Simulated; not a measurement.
**C₂H₅NSi: Born-Oppenheimer dynamics**

Aim: follow C₂H₅NSi for 50 steps with a Langevin thermostat (500 K) and see how far bonds stretch and how energy moves between motion and potential.

Computed with an electronic-structure code, Gaussian basis. Level: r2SCAN/def2-SVP with D3(BJ) with three-body dispersion.

### Step 1. The relaxed structure

The structure was relaxed beforehand with PBE0-D4 in a triple-zeta def2 set.

SMILES `N#CC[SiH3]`, 9 atoms, charge 0, spin multiplicity 1.

Atoms are counted from 1 here; the program's logs count them from 0.

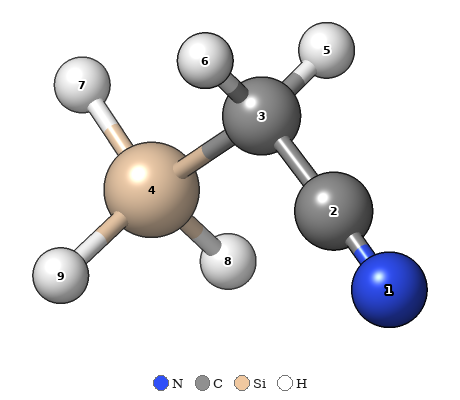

The geometry (nitrogen blue, carbon grey, silicon light orange, hydrogen white); atoms are numbered from 1 in the order of the file.

Coordinates:

```
N     2.68934   -0.41607   -0.14481
C     1.65105    0.06198   -0.27731
C     0.32789    0.62217   -0.41731
Si   -0.98888   -0.46744    0.41410
H     0.08633    0.73078   -1.47846
H     0.30310    1.61986    0.03010
H    -2.30547    0.18949    0.21580
H    -0.98678   -1.80685   -0.22002
H    -0.68809   -0.58013    1.86081
```

### Step 2. The run

in.yaml reads:

```yaml
crystal:
  periodic: [false, false, false]
  atoms:
    - {symbol: N, position_ang: [2.689338, -0.416070, -0.144813]}
    - {symbol: C, position_ang: [1.651051, 0.061984, -0.277310]}
    - {symbol: C, position_ang: [0.327894, 0.622170, -0.417314]}
    - {symbol: Si, position_ang: [-0.988878, -0.467437, 0.414101]}
    - {symbol: H, position_ang: [0.086328, 0.730778, -1.478460]}
    - {symbol: H, position_ang: [0.303102, 1.619858, 0.030104]}
    - {symbol: H, position_ang: [-2.305470, 0.189493, 0.215803]}
    - {symbol: H, position_ang: [-0.986778, -1.806847, -0.220019]}
    - {symbol: H, position_ang: [-0.688088, -0.580127, 1.860808]}
basis:
  gaussian: {orbitals: def2-SVP}
hamiltonian: {xc: {name: r2SCAN}, dispersion: d3bjatm}
md: {timestep: 0.5 fs, n_steps: 50, ensemble: nvt_langevin, temperature: 500, initial_velocities: maxwell_boltzmann, friction: 0.01, seed: 637}
```

Run with:

```
> dft run in.yaml --threads 2 --pin off --events-out ev --progress --plain --max-ram 4352MiB
```

The log of the run, shortened:

```text
Functional definition: r2SCAN
  name "r2SCAN"
  cite "Furness, Kaplan, Ning, Perdew & Sun, J. Phys. Chem. Lett. 11, 8208 (2020) doi:10.1021/acs.jpclett.0c02405"
  cite "Furness, Kaplan, Ning, Perdew & Sun, J. Phys. Chem. Lett. 11, 9248 (2020) doi:10.1021/acs.jpclett.0c03077"
  parent r2scan
[...]
974 factors; their error is unknown
[...]
mean field -11514.23358823 eV, -423.1402797397 hartree, gradient 9.9e-6 eV, S^2 0.000000; 0 other end points of the search recorded, 0 dependent functions left out
[...]
reference -11514.23359681 eV, -423.1402800550 hartree; 19, 19 occupied and 66, 66 virtual orbitals, 974 factors
md step     0: t =     0.00 fs  T =   444.4 K  F+E_penalty+E_count = -11514.28275829 eV  E_kin = 0.517040 eV  (26 SCF iters)
[...]
md step    12: t =     6.00 fs  T =   224.2 K  F+E_penalty+E_count = -11513.99175150 eV  E_kin = 0.260791 eV  (31 SCF iters)
[...]
md step    24: t =    12.00 fs  T =   263.3 K  F+E_penalty+E_count = -11513.93912405 eV  E_kin = 0.306251 eV  (31 SCF iters)
[...]
md step    36: t =    18.00 fs  T =   215.5 K  F+E_penalty+E_count = -11513.95304781 eV  E_kin = 0.250652 eV  (31 SCF iters)
[...]
md step    48: t =    24.00 fs  T =   279.4 K  F+E_penalty+E_count = -11513.98722696 eV  E_kin = 0.324990 eV  (32 SCF iters)
[...]
md step    49: t =    24.50 fs  T =   301.4 K  F+E_penalty+E_count = -11514.01040281 eV  E_kin = 0.350650 eV  (31 SCF iters)
[...]
md step    50: t =    25.00 fs  T =   279.5 K  F+E_penalty+E_count = -11514.02575639 eV  E_kin = 0.325150 eV  (27 SCF iters)
Total energy: -11514.02576500 eV, -423.1326423769 hartree
Atom 0 at     2.784210    -0.420265    -0.191117 Å, force    -1.872819     0.149253     0.013750 eV/Å
Atom 1 at     1.660796    -0.071738    -0.295030 Å, force     2.837526    -0.309983    -0.465474 eV/Å
Atom 2 at     0.399381     0.571235    -0.471518 Å, force    -1.277265    -0.950761    -0.085022 eV/Å
Atom 3 at    -1.002595    -0.436749     0.412014 Å, force    -0.195015    -0.937588    -1.407760 eV/Å
Atom 4 at     0.138343     0.827636    -1.526174 Å, force     0.309205    -0.239250     0.420483 eV/Å
Atom 5 at     0.470853     1.470964     0.111651 Å, force    -0.138046     1.120938     0.336617 eV/Å
Atom 6 at    -2.339087     0.096151    -0.043551 Å, force     0.281451     0.008708     0.305754 eV/Å
Atom 7 at    -0.964084    -1.944370     0.121371 Å, force     0.055075     0.757189    -0.213395 eV/Å
Atom 8 at    -0.730848    -0.404423     1.822585 Å, force    -0.000113     0.401493     1.095047 eV/Å
Dipole moment:    -0.744461     0.356070    -0.059338 e Å
```

Wall time 79 s (2 threads of AMD EPYC 7B13, shared host).

### Step 3. The trajectory

One row in 4; energies are counted from the first frame:

| time (fs) | T (K) | potential (meV) | Si4–H9 (Å) |
| --- | --- | --- | --- |
| 0.0 | 444 | 0.0 | 1.482 |
| 2.0 | 322 | 146.2 | 1.552 |
| 4.0 | 288 | 233.6 | 1.595 |
| 6.0 | 224 | 291.0 | 1.590 |
| 8.0 | 223 | 308.6 | 1.529 |
| 10.0 | 290 | 291.1 | 1.442 |
| 12.0 | 263 | 343.6 | 1.397 |
| 14.0 | 319 | 217.7 | 1.431 |
| 16.0 | 350 | 199.0 | 1.518 |
| 18.0 | 215 | 329.7 | 1.587 |
| 20.0 | 240 | 312.1 | 1.603 |
| 22.0 | 244 | 307.4 | 1.556 |
| 24.0 | 279 | 295.5 | 1.474 |

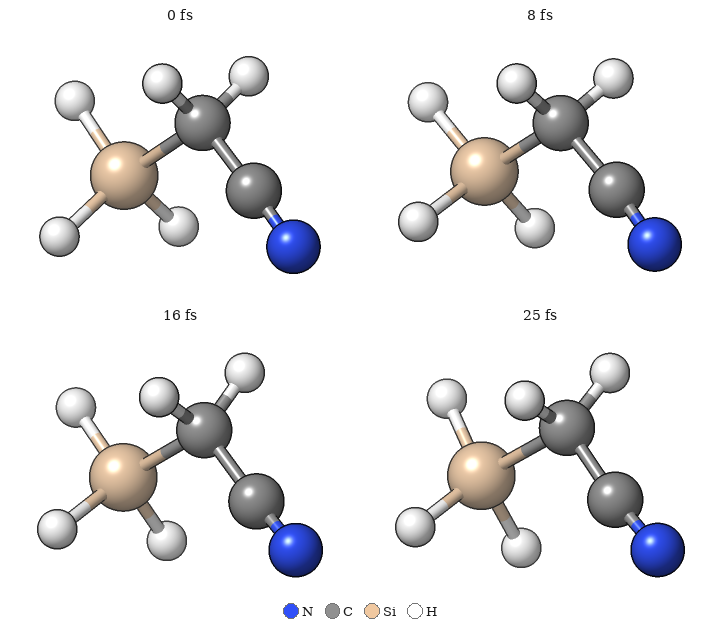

Four frames; sticks are those of the first frame.

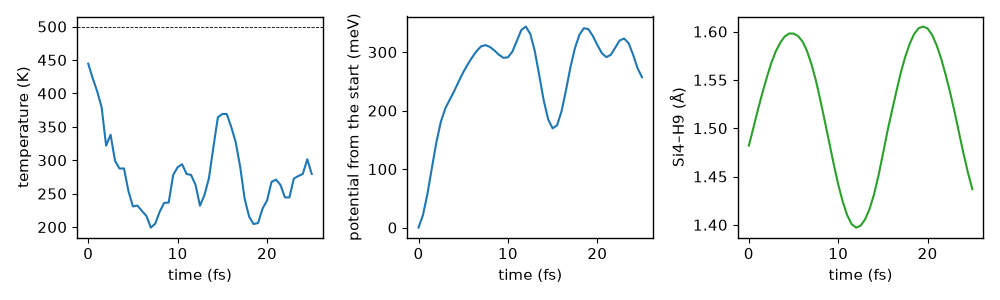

Temperature (the set value dashed), potential energy and the bond that swings most.

Positions (Å) and forces (eV/Å) at 25.0 fs:

```xyz
9

N     2.784   -0.420   -0.191   -1.873    0.149    0.014
C     1.661   -0.072   -0.295    2.838   -0.310   -0.465
C     0.399    0.571   -0.472   -1.277   -0.951   -0.085
Si   -1.003   -0.437    0.412   -0.195   -0.938   -1.408
H     0.138    0.828   -1.526    0.309   -0.239    0.420
H     0.471    1.471    0.112   -0.138    1.121    0.337
H    -2.339    0.096   -0.044    0.281    0.009    0.306
H    -0.964   -1.944    0.121    0.055    0.757   -0.213
H    -0.731   -0.404    1.823    0.000    0.401    1.095
```

### Step 4. Results

| quantity | value |
| --- | --- |
| length | 50 steps of 0.5 fs |
| temperature, first and last frame | 444, 279 K |
| temperature, second half | mean 276 K, from 204 to 369 K |
| swing of the potential | 344 meV |
| range of Si4–H9 | 1.397 to 1.605 Å |

In words: The temperature starts at 444 K and ranges from 199 to 444 K; in so small a system it swings widely. The first value differs from the one set because the log counts other degrees of freedom than the draw of velocities did. Si4–H9 swings most, by 0.21 Å; no bond breaks. A run of 25 fs gives no averages.
